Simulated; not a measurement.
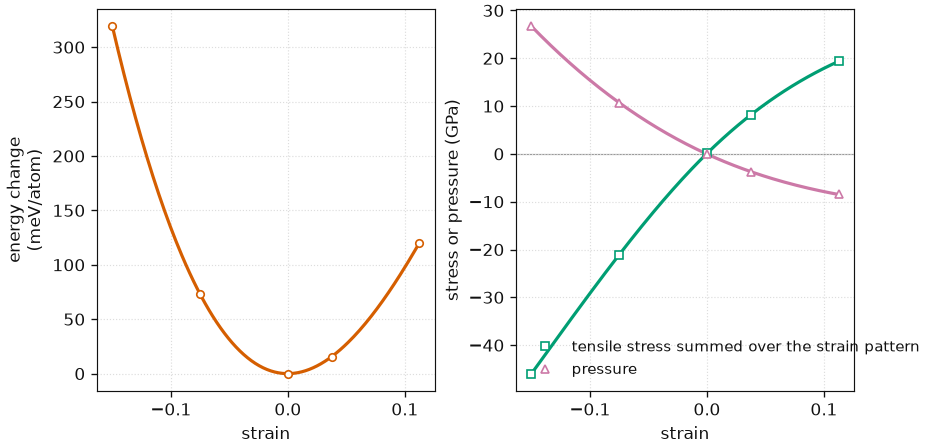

The plot gives the computed energy change, tensile stress summed over the strain pattern and pressure against strain for TiAl₃, space group I4/mmm (No. 139).

The given structure:
```
CELL_PARAMETERS angstrom
-1.91200 1.91200 4.28192
1.91200 -1.91200 4.28192
1.91200 1.91200 -4.28192
ATOMIC_POSITIONS crystal
Ti 0.00000 0.00000 0.00000
Al 0.50000 0.50000 0.00000
Al 0.75000 0.25000 0.50000
Al 0.25000 0.75000 0.50000
```

How it was computed, with an electronic-structure code: homogeneous strain of a crystal along one Voigt pattern with engineering shear, fractional coordinates fixed, by plane-wave density functional theory with PAW datasets, free energies less that of the undisturbed cell, pressure positive in compression; scalar-relativistic. Level: r2SCAN, no spin polarisation.

```tsv
setting	value
wave cutoff	500 eV
k mesh	18×18×18
occupations	Gaussian
smearing width	0.15 eV
k shift	(0, 0, 0) (mesh steps)
start	relaxed
strain pattern	(0, 0, 1, 0, 0, 0) (xx yy zz yz xz xy with engineering shear)
```

Is the starting structure at a minimum along this coordinate?

Yes: the energy rises on both sides of the starting structure, which is therefore a minimum along this path.

Read off the course of the tensile stress summed over the strain pattern.

It rises from −46.0 GPa at strain −0.1500 to 19.4 GPa at 0.1125, and changes sign near 0.000.

The computed values:

```tsv
strain	energy change (meV/atom)	tensile stress summed over the strain pattern (GPa)	pressure (GPa)
-0.1500	319	-46.0	26.7
-0.0750	73	-21.1	10.7
0.0000	0	0.1	0.0
0.0375	16	8.2	-3.7
0.1125	120	19.4	-8.5
```

Time and hardware: 5 of the runs behind this (r2SCAN single point; inputs of 4 atoms) took 38 to 75 s of wall time each (median 54 s), on one thread of Intel Xeon at 2.7 GHz. Launch command: `dft run input.yaml --threads 1 --pin off --max-ram 2560MiB --backend cpu --events-out ev --progress --plain --runs-dir out`. The hosts were shared, so the times are rough. The program was a development build.
